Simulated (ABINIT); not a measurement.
# Electron bands of ZrO₂

ZrO₂, cubic, space group Fm3̄m (No. 225), a = 5.070 Å. These bands were computed with LDA in ABINIT (a plane-wave cutoff of 980 eV). Dots are the computed points. Zero is the top of the valence band.

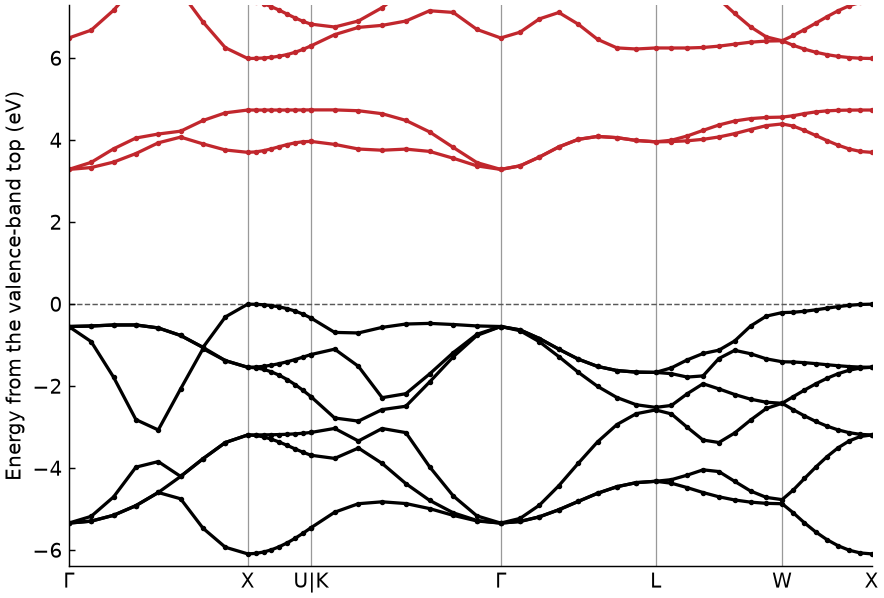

Along this path the valence-band top lies at X and the conduction-band bottom at Γ. The gap between them is 3.29 eV and indirect; the smallest vertical gap is 3.70 eV, at X. The top valence bands (6 of them) reach down to −6.1 eV. LDA as a rule gives too small a gap, so the measured one is probably larger.

```
point  highest filled (eV)  lowest empty (eV)  difference (eV)
    Γ                −0.55               3.29             3.83
    X                 0.00               3.70             3.70
    U                −0.34               3.97             4.31
    K                −0.34               3.97             4.31
    L                −1.66               3.96             5.62
    W                −0.21               4.40             4.60
```

Wall times in the study that this comes from, which may hold more runs than are used here (ABINIT, LDA, ZrO2, 3 atoms, cutoff 36 Ha), all on 4 MPI ranks of Arm Neoverse V1, shared host:

| run | k-mesh | wall time |
| --- | --- | --- |
| SCF | 8×8×8 | 16 s |
| bands | – | 11 s |

Each time is that of one step. Some steps read the files of earlier runs, which need not all be listed here.
